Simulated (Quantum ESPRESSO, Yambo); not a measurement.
# Excitons of PbS (Galena): kernels and approximations, part 2 of 3

Aim: the absorption spectrum of PbS (Galena) with electron-hole interaction, and what each part of the kernel does.

Quantum ESPRESSO 7.5 and Yambo 5.3.0; PBE and many-body steps on it, plane waves. Known limits of the many-body steps: not at the basis limit; model gap, bands may invert with spin-orbit coupling; mesh may overstate the screening; no spin-orbit coupling; coarse k mesh; bindings not settled in the k mesh.

So far. Step 4 (Screening and self-energy, 4×4×4 mesh, 231 bands …): The gap on the mesh goes from 0.37 eV to 0.67 eV, a correction of +0.30 eV. Step 5 (Excitons): The lowest state lies at 0.654 eV, 0.014 eV under the direct gap.

The database entry behind the starting cell differs from later determinations by our own check (about 0.1 % short), so it need not match the best structure at ambient conditions.

## (6) Levels from G0W0

This step: Bethe-Salpeter equation on PBE with G0W0 levels, plane waves, norm-conserving pseudopotentials.

bse5.in reads:

```
optics
bss
bse
em1s
dipoles
rim_cut
RandQpts= 1000000
RandGvec= 1 RL
Chimod= "HARTREE"
BSKmod= "SEX"
BSEmod= "resonant"
BSSmod= "d"
BSENGexx= 30 Ry
BSENGBlk= 6 Ry
% BSEQptR
 1 | 1 |
%
% BSEBands
 12 | 20 |
%
% BEnRange
 0 | 4 | eV
%
% BDmRange
 0.1 | 0.1 | eV
%
BEnSteps= 81
% BLongDir
 1 | 0 | 0 |
%
% BndsRnXs
 1 | 115 |
%
NGsBlkXs= 6 Ry
% LongDrXs
 1 | 1 | 1 |
%
KfnQPdb= "E < ./gw2/ndb.QP"
WRbsWF
```

Run with:

```sh
$ OMP_NUM_THREADS=1 mpirun -n 4 yambo -F bse5.in -J bse5,bse4_W -C bse5 > bse5.log
```

What it wrote:

```text
 Yambo, version 5.3.0

 [02] CORE Variables Setup
 =========================

  [... cell, symmetries and grids as in the set-up ...]

  [02.05] Energies & Occupations
  ==============================

  [X] === General ===
  [X] Electronic Temperature                        :  0.000000  0.000000 [eV K]
  [X] Bosonic    Temperature                        :  0.000000  0.000000 [eV K]
  [X] Finite Temperature mode                       : no
  [X] El. density                                   :  0.53669E+24 [cm-3]
  [X] Fermi Level                                   :  9.908065 [eV]

  [X] === Gaps and Widths ===
  [X] Conduction Band Min                           :  0.368214 [eV]
  [X] Valence Band Max                              :  0.000000 [eV]
  [X] Filled Bands                                  :  14
  [X] Empty Bands                                   :   15  231
  [X] Direct Gap                                    :  0.368214 [eV]
  [X] Direct Gap localized at k                     :  3
  [X] Indirect Gap                                  :  0.368214 [eV]
  [X] Indirect Gap between kpts                     :  3  3
  [X] Last valence band width                       :  3.438853 [eV]
  [X] 1st conduction band width                     :  4.848504 [eV]

 [03] Transferred momenta grid and indexing
 ==========================================

 IBZ Q-points                                      :   8
 BZ  Q-points                                      :   64

 K/Q-points units:
 rlu = crystal or reduced units; cc = cartesian coordinates; iku = interal k-units

 Q [1]          [rlu]:  0.000000  0.000000  0.000000
 Q [2]          [rlu]:  0.43103E-17  0.43103E-17  0.25000
 Q [3]          [rlu]: -0.86205E-17 -0.86205E-17 -0.50000
[...]
[K+QP] === Gaps and Widths ===
  [K+QP] Conduction Band Min                        :  0.667963 [eV]
  [K+QP] Valence Band Max                           :  0.000000 [eV]
  [K+QP] Filled Bands                               :  14
  [K+QP] Empty Bands                                :   15  231
  [K+QP] Direct Gap                                 :  0.667963 [eV]
  [K+QP] Direct Gap localized at k                  :  3
  [K+QP] Indirect Gap                               :  0.667963 [eV]
  [K+QP] Indirect Gap between kpts                  :  3  3
  [K+QP] Last valence band width                    :  3.696339 [eV]
  [K+QP] 1st conduction band width                  :  5.152334 [eV]

  [coarse-grid] Minimum Bare Gap        [ev]:  0.368214
  [coarse-grid] Minimum Gap Correction  [ev]:  0.299750

  Eqp @ K [1]
  -139.9355  -81.6257  -81.6257  -81.6257  -17.0466  -17.0466  -17.0466  -17.0306
  -17.03058 -13.81383  -6.25667  -2.38951  -2.38952  -2.38957   5.82030   5.82030
   5.820206  7.138331  7.138238  7.138327  9.101842  9.490394  9.490394  9.727127
[...]
Eqp @ K [2]
[...]
Eqp @ K [3]
[...]
Eqp @ K [4]
[...]
Eqp @ K [5]
[...]
[... 2 further k-points ...]
  Eqp @ K [8]
[...]
5.04506   8.66477   8.66459  12.39914  12.57616  13.24352  14.93922  14.93922
   16.12489  18.16257  18.16257  18.28584  18.34559  21.02925  21.88842  22.89929

 [06] Dipoles
 ============

  [06.01] Setup: observables and procedures
  =========================================

  [WARNING] [r,Vnl^pseudo] included in position and velocity dipoles.

  [WARNING] In case H contains other non local terms, these are neglected

 [07] Static Dielectric Matrix
 =============================

    [08.01.05.02] Main kernel loop
    ==============================

    [08.01.05.03] Wave-Function Phases
    ==================================

    [BSE] WF phases found       :  46.87500 [o/o]

   [08.01.06] BSE solver(s) @q1
   ============================

   [08.01.07] Diago Solver @q1
   ===========================

 [11] Game Over & Game summary
```

Numbers from this step:

* transitions in the window: 1152
* direct gap of the transition levels: 0.6680 eV
* lowest state: 0.6538 eV
* first strong exciton (over a fiftieth of the strongest listed): 0.6615 eV
* binding of the lowest state below the direct gap: 0.01418 eV
* Coulomb term of one mesh cell: 0.04665 eV

The binding is 0.30 times the screened Coulomb term of one mesh cell (0.05 eV), so it is not shown settled.

The lowest state lies at 0.654 eV, 0.014 eV under the direct gap.

The ε₂ has structure finer than the step of the table below, so its rows give means over 0.2 eV, whole bins alone (the curve runs from 0 to 4 eV). Peaks (eV: height): BSE 0.65: 108, 2.40: 75.8, 3.70: 68.9; no electron-hole interaction 0.65: 99.9, 2.45: 59.0, 3.80: 67.0.

Field along x; broadening 0.1 eV; transition window only. Limits: finite bands, cutoff and mesh; mesh may overstate the screening; no spin-orbit coupling; coarse k mesh; exciton not shown settled in the k mesh. ε₂ against photon energy; means over each step:

```tsv
photon energy (eV)	BSE	no electron-hole interaction
0.2	5.43	4.97
0.4	16.1	14.5
0.6	74.9	68.6
0.8	45.0	44.8
1.0	10.2	9.86
1.2	4.62	4.34
1.4	3.16	2.85
1.6	2.95	2.51
1.8	3.67	2.89
2.0	6.42	4.52
2.2	20.0	11.5
2.4	62.7	44.5
2.6	50.9	47.9
2.8	16.9	22.3
3.0	6.57	6.89
3.2	5.46	4.81
3.4	9.26	6.34
3.6	37.9	18.0
3.8	45.2	57.7
```

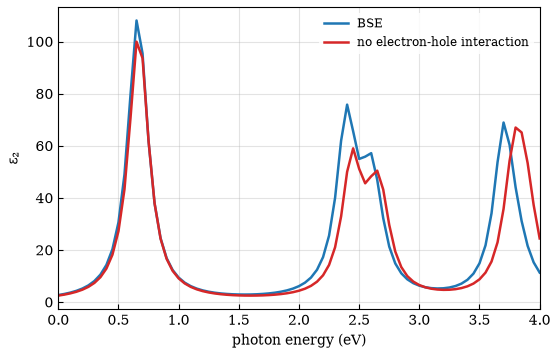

ε₂ against photon energy.

The program warns that the window of bands cuts a degenerate level, which breaks the symmetry of states and spectrum.

## (7) Triplet (no exchange term)

This step: Bethe-Salpeter equation on PBE with a scissors shift, plane waves, norm-conserving pseudopotentials.

bse6.in, as its differences from bse5.in of step 6:

```diff
@@ -12,3 +12,3 @@
 BSSmod= "d"
-BSENGexx= 30 Ry
+BSENGexx= 1 RL
 BSENGBlk= 6 Ry
@@ -37,3 +37,5 @@
 %
-KfnQPdb= "E < ./gw2/ndb.QP"
+% KfnQP_E
+ 0.3 | 1.0 | 1.0 |
+%
 WRbsWF
```

Run with:

```sh
$ OMP_NUM_THREADS=1 mpirun -n 4 yambo -F bse6.in -J bse6,bse4_W -C bse6 > bse6.log
```

What it wrote:

```text
 Yambo, version 5.3.0

 [02] CORE Variables Setup
 =========================

  [... cell, symmetries and grids as in the set-up ...]

  [02.05] Energies & Occupations
  ==============================

  [X] === General ===
  [X] Electronic Temperature                        :  0.000000  0.000000 [eV K]
  [X] Bosonic    Temperature                        :  0.000000  0.000000 [eV K]
  [X] Finite Temperature mode                       : no
  [X] El. density                                   :  0.53669E+24 [cm-3]
  [X] Fermi Level                                   :  9.908065 [eV]

  [X] === Gaps and Widths ===
  [X] Conduction Band Min                           :  0.368214 [eV]
  [X] Valence Band Max                              :  0.000000 [eV]
  [X] Filled Bands                                  :  14
  [X] Empty Bands                                   :   15  231
  [X] Direct Gap                                    :  0.368214 [eV]
  [X] Direct Gap localized at k                     :  3
  [X] Indirect Gap                                  :  0.368214 [eV]
  [X] Indirect Gap between kpts                     :  3  3
  [X] Last valence band width                       :  3.438853 [eV]
  [X] 1st conduction band width                     :  4.848504 [eV]

 [03] Transferred momenta grid and indexing
 ==========================================

 IBZ Q-points                                      :   8
 BZ  Q-points                                      :   64

 K/Q-points units:
 rlu = crystal or reduced units; cc = cartesian coordinates; iku = interal k-units

 Q [1]          [rlu]:  0.000000  0.000000  0.000000
 Q [2]          [rlu]:  0.43103E-17  0.43103E-17  0.25000
 Q [3]          [rlu]: -0.86205E-17 -0.86205E-17 -0.50000
[...]
[K+QP] === Gaps and Widths ===
  [K+QP] Conduction Band Min                        :  0.668214 [eV]
  [K+QP] Valence Band Max                           :  0.000000 [eV]
  [K+QP] Filled Bands                               :  14
  [K+QP] Empty Bands                                :   15  231
  [K+QP] Direct Gap                                 :  0.668214 [eV]
  [K+QP] Direct Gap localized at k                  :  3
  [K+QP] Indirect Gap                               :  0.668214 [eV]
  [K+QP] Indirect Gap between kpts                  :  3  3
  [K+QP] Last valence band width                    :  3.438853 [eV]
  [K+QP] 1st conduction band width                  :  4.848504 [eV]

  [coarse-grid] Minimum Bare Gap        [ev]:  0.368214
  [coarse-grid] Minimum Gap Correction  [ev]:  0.300000

  Eqp @ K [1]
  -139.7170  -81.4072  -81.4072  -81.4072  -16.8281  -16.8281  -16.8281  -16.8121
  -16.81207 -13.59532  -6.03815  -2.17100  -2.17100  -2.17100   5.51672   5.51672
   5.516717  7.009459  7.009459  7.009459  8.972974  9.361527  9.361527  9.598259
[...]
Eqp @ K [2]
[...]
Eqp @ K [3]
[...]
Eqp @ K [4]
[...]
Eqp @ K [5]
[...]
[... 2 further k-points ...]
  Eqp @ K [8]
[...]
4.96429   8.45533   8.45533  12.21163  12.38866  13.05602  14.75172  14.75172
   15.93739  17.97506  17.97506  18.09834  18.15809  20.84175  21.70091  22.71178

 [06] Dipoles
 ============

  [06.01] Setup: observables and procedures
  =========================================

  [WARNING] [r,Vnl^pseudo] included in position and velocity dipoles.

  [WARNING] In case H contains other non local terms, these are neglected

 [07] Static Dielectric Matrix
 =============================

    [08.01.05.02] Main kernel loop
    ==============================

    [08.01.05.03] Wave-Function Phases
    ==================================

    [BSE] WF phases found       :  46.87500 [o/o]

   [08.01.06] BSE solver(s) @q1
   ============================

   [08.01.07] Diago Solver @q1
   ===========================

 [11] Game Over & Game summary
```

The lowest triplet lies at 0.624 eV; without spin-orbit coupling triplets are dark, so no spectrum is read.

The program warns that the window of bands cuts a degenerate level, which breaks the symmetry of states and spectrum.

## (8) Beyond Tamm-Dancoff

bse7.in, as its differences from bse6.in of step 7:

```diff
@@ -10,5 +10,5 @@
 BSKmod= "SEX"
-BSEmod= "resonant"
+BSEmod= "coupling"
 BSSmod= "d"
-BSENGexx= 1 RL
+BSENGexx= 30 Ry
 BSENGBlk= 6 Ry
```

Run with:

```sh
$ OMP_NUM_THREADS=1 mpirun -n 4 yambo -F bse7.in -J bse7,bse4_W -C bse7 > bse7.log
```

What it wrote:

```text
 Yambo, version 5.3.0

 [02] CORE Variables Setup
 =========================

  [... cell, symmetries and grids as in the set-up ...]

  [02.05] Energies & Occupations
  ==============================

  [X] === General ===
  [X] Electronic Temperature                        :  0.000000  0.000000 [eV K]
  [X] Bosonic    Temperature                        :  0.000000  0.000000 [eV K]
  [X] Finite Temperature mode                       : no
  [X] El. density                                   :  0.53669E+24 [cm-3]
[...]
=========================================

  [WARNING] [r,Vnl^pseudo] included in position and velocity dipoles.

  [WARNING] In case H contains other non local terms, these are neglected

 [07] Static Dielectric Matrix
 =============================

    [08.01.05.02] Main kernel loop
    ==============================

    [08.01.05.03] Wave-Function Phases
    ==================================

    [BSE] WF phases found       :  46.87500 [o/o]

   [08.01.06] BSE solver(s) @q1
   ============================

   [08.01.07] Diago Solver @q1
   ===========================

   [WARNING] Parallel non-herm diag not yet implemented. Switching to LK

 [11] Game Over & Game summary
```

Numbers from this step:

* transitions in the window: 1152
* direct gap of the transition levels: 0.6682 eV
* lowest state: 0.6530 eV
* first strong exciton (over a fiftieth of the strongest listed): 0.6566 eV
* binding of the lowest state below the direct gap: 0.01525 eV
* Coulomb term of one mesh cell: 0.04665 eV

The binding is 0.33 times the screened Coulomb term of one mesh cell (0.05 eV), so it is not shown settled.

The lowest state lies at 0.653 eV, 0.015 eV under the direct gap.

The program warns that the window of bands cuts a degenerate level, which breaks the symmetry of states and spectrum.

## (9) Finite momentum (q 2)

bse8.in, as its differences from bse7.in of step 8:

```diff
@@ -10,3 +10,3 @@
 BSKmod= "SEX"
-BSEmod= "coupling"
+BSEmod= "resonant"
 BSSmod= "d"
@@ -15,3 +15,3 @@
 % BSEQptR
- 1 | 1 |
+ 2 | 2 |
 %
```

Run with:

```sh
$ OMP_NUM_THREADS=1 mpirun -n 4 yambo -F bse8.in -J bse8,bse4_W -C bse8 > bse8.log
```

What it wrote:

```text
 Yambo, version 5.3.0

 [02] CORE Variables Setup
 =========================

  [... cell, symmetries and grids as in the set-up ...]

  [02.05] Energies & Occupations
  ==============================

  [X] === General ===
  [X] Electronic Temperature                        :  0.000000  0.000000 [eV K]
  [X] Bosonic    Temperature                        :  0.000000  0.000000 [eV K]
  [X] Finite Temperature mode                       : no
  [X] El. density                                   :  0.53669E+24 [cm-3]
[...]
[06] Dipoles
 ============

  [06.01] Setup: observables and procedures
  =========================================

  [WARNING] [r,Vnl^pseudo] included in position and velocity dipoles.

  [WARNING] In case H contains other non local terms, these are neglected

 [07] Static Dielectric Matrix
 =============================

    [08.01.05.02] Main kernel loop
    ==============================

    [08.01.05.03] Wave-Function Phases
    ==================================

    [BSE] WF phases found       :  46.87500 [o/o]

   [08.01.06] BSE solver(s) @q2
   ============================

   [08.01.07] Diago Solver @q2
   ===========================

 [11] Game Over & Game summary
```

Numbers from this step:

- transitions in the window: 1152
- lowest state: 1.824 eV
- first strong exciton (over a fiftieth of the strongest listed): 1.824 eV

The lowest state lies at 1.824 eV.

The program warns that the window of bands cuts a degenerate level, which breaks the symmetry of states and spectrum.

## (10) Finite momentum (q 3)

bse9.in, as its differences from bse8.in of step 9:

```diff
@@ -15,3 +15,3 @@
 % BSEQptR
- 2 | 2 |
+ 3 | 3 |
 %
```

Run with:

```sh
$ OMP_NUM_THREADS=1 mpirun -n 4 yambo -F bse9.in -J bse9,bse4_W -C bse9 > bse9.log
```

What it wrote:

```text
 Yambo, version 5.3.0

 [02] CORE Variables Setup
 =========================

  [... cell, symmetries and grids as in the set-up ...]

  [02.05] Energies & Occupations
  ==============================

  [X] === General ===
  [X] Electronic Temperature                        :  0.000000  0.000000 [eV K]
  [X] Bosonic    Temperature                        :  0.000000  0.000000 [eV K]
  [X] Finite Temperature mode                       : no
  [X] El. density                                   :  0.53669E+24 [cm-3]
[...]
[06] Dipoles
 ============

  [06.01] Setup: observables and procedures
  =========================================

  [WARNING] [r,Vnl^pseudo] included in position and velocity dipoles.

  [WARNING] In case H contains other non local terms, these are neglected

 [07] Static Dielectric Matrix
 =============================

    [08.01.05.02] Main kernel loop
    ==============================

    [08.01.05.03] Wave-Function Phases
    ==================================

    [BSE] WF phases found       :  46.87500 [o/o]

   [08.01.06] BSE solver(s) @q3
   ============================

   [08.01.07] Diago Solver @q3
   ===========================

 [11] Game Over & Game summary
```

Numbers from this step:

| Item | Value |
| --- | --- |
| transitions in the window | 1152 |
| lowest state | 2.736 eV |
| first strong exciton (over a fiftieth of the strongest listed) | 3.268 eV |

The lowest state lies at 2.736 eV.

The program warns that the window of bands cuts a degenerate level, which breaks the symmetry of states and spectrum.

## (11) RPA with local fields (no direct term)

bse10.in reads:

```
optics
bss
bse
em1s
dipoles
rim_cut
RandQpts= 1000000
RandGvec= 1 RL
Chimod= "HARTREE"
BSKmod= "HARTREE"
BSEmod= "resonant"
BSSmod= "h"
BSENGexx= 30 Ry
BSENGBlk= 6 Ry
% BSEQptR
 1 | 1 |
%
% BSEBands
 12 | 20 |
%
% BEnRange
 0 | 6 | eV
%
% BDmRange
 0.1 | 0.1 | eV
%
BEnSteps= 121
% BLongDir
 1 | 0 | 0 |
%
% BndsRnXs
 1 | 115 |
%
NGsBlkXs= 6 Ry
% LongDrXs
 1 | 1 | 1 |
%
% KfnQP_E
 0.3 | 1.0 | 1.0 |
%
BSHayTrs= -0.02
```

Run with:

```sh
$ OMP_NUM_THREADS=1 mpirun -n 4 yambo -F bse10.in -J bse10,bse4_W -C bse10 > bse10.log
```

What it wrote:

```text
 Yambo, version 5.3.0

 [02] CORE Variables Setup
 =========================

  [... cell, symmetries and grids as in the set-up ...]

  [02.05] Energies & Occupations
  ==============================

  [X] === General ===
  [X] Electronic Temperature                        :  0.000000  0.000000 [eV K]
  [X] Bosonic    Temperature                        :  0.000000  0.000000 [eV K]
  [X] Finite Temperature mode                       : no
  [X] El. density                                   :  0.53669E+24 [cm-3]
[...]
===========================

  [08.02] BSE solver(s) @q1
  =========================

  [08.03] Haydock Solver in the optics basis @q1 using the hermitian scheme
  =========================================================================

  Accuracy (requested)      : -0.020000 [o/o]

  [WARNING] [EPS_extend] Possible inaccuracy in the EPS prolungation

  [WARNING] [EPS_extend] Possible inaccuracy in the EPS prolungation

  [WARNING] [EPS_extend] Possible inaccuracy in the EPS prolungation

  [WARNING] [EPS_extend] Possible inaccuracy in the EPS prolungation

  [WARNING] [EPS_extend] Possible inaccuracy in the EPS prolungation
  Iterations                :   52

 [11] Game Over & Game summary
```

Numbers from this step:

| Item | Value |
| --- | --- |
| transitions in the window | 1152 |
| direct gap of the transition levels | 0.6682 eV |

The ε₂ has structure finer than the step of the table below, so its rows give means over 0.25 eV, whole bins alone (the curve runs from 0 to 6 eV). Peaks (eV: height): BSE 0.700: 103, 2.300: 56.0, 3.600: 62.6, 4.700: 21.0; no electron-hole interaction 0.650: 99.9, 2.250: 57.1, 3.550: 69.6.

Field along x; broadening 0.1 eV; transition window only. Limits: finite bands, cutoff and mesh; mesh may overstate the screening; no spin-orbit coupling; coarse k mesh. ε₂ against photon energy; means over each step:

```tsv
photon energy (eV)	BSE	no electron-hole interaction
0.25	5.63	6.46
0.50	27.9	35.7
0.75	67.9	61.8
1.00	12.7	10.6
1.25	4.39	4.10
1.50	3.09	3.09
1.75	3.76	3.99
2.00	9.22	10.7
2.25	41.1	45.2
2.50	41.7	40.2
2.75	15.7	11.0
3.00	5.88	5.80
3.25	8.93	11.3
3.50	41.9	50.8
3.75	30.3	27.3
4.00	13.2	15.8
4.25	9.24	9.03
4.50	12.7	13.8
4.75	14.4	11.7
5.00	3.49	3.00
5.25	2.17	2.62
5.50	4.59	6.64
5.75	4.70	4.23
```

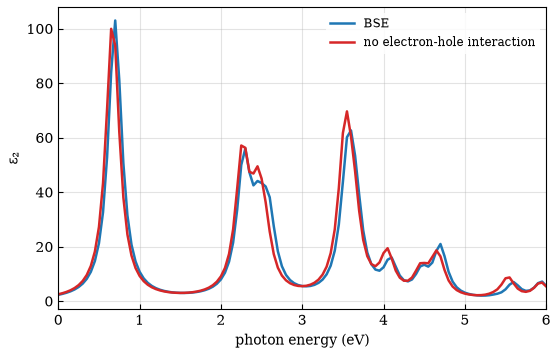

ε₂, plotted against photon energy.

The program warns that the window of bands cuts a degenerate level, which breaks the symmetry of states and spectrum.

(Part 2 of 3 ends here.)

[Paths, hosts, dates, memory and timing lines, banners, echoed tables and standing remarks are left out of the program output.]

[Logs are printed without paths, hosts, clocks, repeated set-up lines and the standing remarks that a program may print on its own settings, such as how far it seeks lower states.]

[Runs of the session that timed out or met a known fault of the program may be left out.]

[Hosts, paths, dates, database ids (printed as entryN), source tags and the programs' standing remarks are cut or masked in the printed files.]
